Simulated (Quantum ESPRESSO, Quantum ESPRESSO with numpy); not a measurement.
# AlP: Seebeck coefficient, 900 K against p-type doping, fitted and tested on a withheld row

System: AlP, 2 Al and 2 P in the cell, space group P6_3mc. Cell as run: a = 3.830, b = 3.830, c = 6.290 Å, angles 90.0, 90.0, 120.0°, 4 atoms. From the study “AlP: band edges, effective masses and transport”.

Method: DFT LDA, scalar-relativistic, plane waves, PseudoDojo norm-conserving pseudopotentials (Quantum ESPRESSO 7.5). Settings shared by all rows: cutoff 48 Ry. Semilocal functionals usually give gaps that are too small, and light masses that are too light along with them.

Mean of the diagonal.

Computed values, one withheld:

| p-type doping (cm⁻³) | Seebeck coefficient, 900 K (μV/K) |
| --- | --- |
| 1.000e17 | 906.3 |
| 1.000e18 | 711.9 |
| 3.000e18 | 617.4 |
| 1.000e19 | 513.9 |
| 3.000e19 | 420.0 |
| 1.000e20 | 318.9 |
| 3.000e20 | ? |
| 1.000e21 | 145.2 |

Choose a law, fit it, and give the withheld Seebeck coefficient, 900 K (p-type doping = 3.000e20 cm⁻³).

**Law.** For a non-degenerate semiconductor the Seebeck coefficient moves by (k/e) ln 10 = 198 μV/K for each decade of carriers, a straight line in log10 n. Only rows with |S| over 200 μV/K (a picked bound, near the onset of degeneracy) and past any maximum of |S| are used. In symbols, S = c0 + c1 log10 n, with Seebeck coefficient, 900 K in μV/K.

**Fit.** Least squares on 6 rows: the means are 18.659 for log10 n and 581.4 for the value; the sums about the means are Sxx = 5.80337 and Sxy = -1138.62. So c1 = Sxy/Sxx = -196.199 and c0 = 581.4 − c1 × 18.659 = 4242.28.

| p-type doping (cm⁻³) | log10 n | computed | fit | computed − fit |
| --- | --- | --- | --- | --- |
| 1.000e17 | 17 | 906.3 | 906.90 | -0.60 |
| 1.000e18 | 18 | 711.9 | 710.70 | 1.20 |
| 3.000e18 | 18.477 | 617.4 | 617.11 | 0.29 |
| 1.000e19 | 19 | 513.9 | 514.50 | -0.60 |
| 3.000e19 | 19.477 | 420.0 | 420.91 | -0.91 |
| 1.000e20 | 20 | 318.9 | 318.30 | 0.60 |

The slope is -196 μV/K a decade, 99 % of the non-degenerate 198.

**Prediction.** At p-type doping = 3.000e20 cm⁻³, log10 n = 20.477, so the law predicts 224.71 μV/K. The computed value is 231.1 μV/K, 6.39 above the prediction (2.8 % of it). The row lies beyond the fitted rows, so this is an extrapolation. The miss is 8.4 times the rms residual of the fit, 0.76.

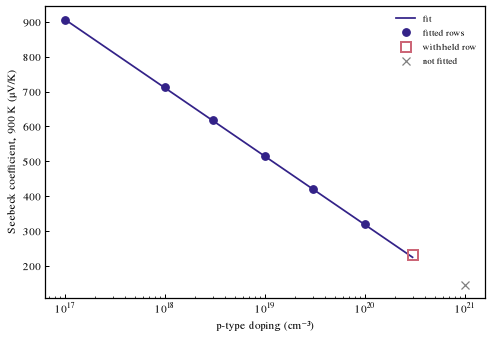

The rows, the fitted law and the withheld row.

Wall times in the study that this comes from, which may hold more runs than are used here (Quantum ESPRESSO's pw.x, LDA, AlP, 4 atoms, cutoff 48 Ry), all on 4 MPI ranks of Arm Neoverse V1, shared host:

| run | k-mesh | dense mesh | runs | wall time |
| --- | --- | --- | --- | --- |
| SCF | 6×6×4 | – | 1 | 4.8 s |
| cell relaxation | 9×9×4 | – | 1 | 40 s |
| SCF | 9×9×4 | – | 1 | 8.2 s |
| states at fixed density | 18×18×10 | 18×18×10 | 1 | 38 s |
| bands at fixed density | – | – | 4 | 4.1 to 37 s each |

Each time is that of one step. Some steps read the files of earlier runs, which need not all be listed here.

[Hosts, paths, dates, database ids (printed as entryN), source tags and the programs' standing remarks are cut or masked in the printed files.]
